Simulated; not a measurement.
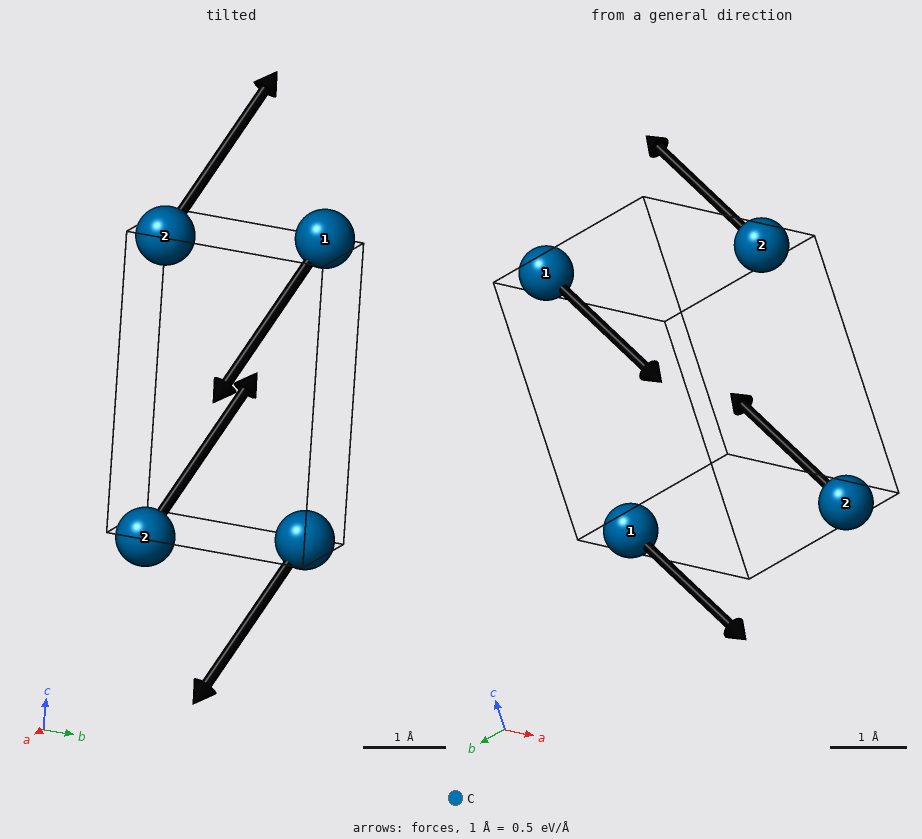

An orthographic spheres-only view of the structure, slightly off an axis and from a general direction. The wireframe shows the cell (the run's own, in a reduced setting). The arrows are the computed forces on the atoms.

System: C. Method used: unnamed code, DFT PBE, scalar-relativistic, plane waves, PAW. It ran with a 420 eV plane-wave basis, k-points about 0.18 Å⁻¹ apart, Gaussian smearing of 0.05 eV, no spin polarisation.

**Is the structure at rest?**

No. The atoms still feel forces of up to about 1.1 eV/Å, far above a usual threshold of 0.01 to 0.03 eV/Å.

**Which atom has the biggest force on it?**

C1 and C2, about 1.1 eV/Å.

Provenance: a structure listed in the Materials Project. The cell was then strained or its atoms displaced on purpose. The program was used for an electronic-structure calculation on it.

The PBE single point behind this (2 atoms in its input) took 14 s of wall time on one thread (processor not recorded). Command: `dft run input.yaml --threads 1 --pin off --max-ram 1331MiB --backend cpu --events-out ev --progress --plain --runs-dir out`. The program was a development build.
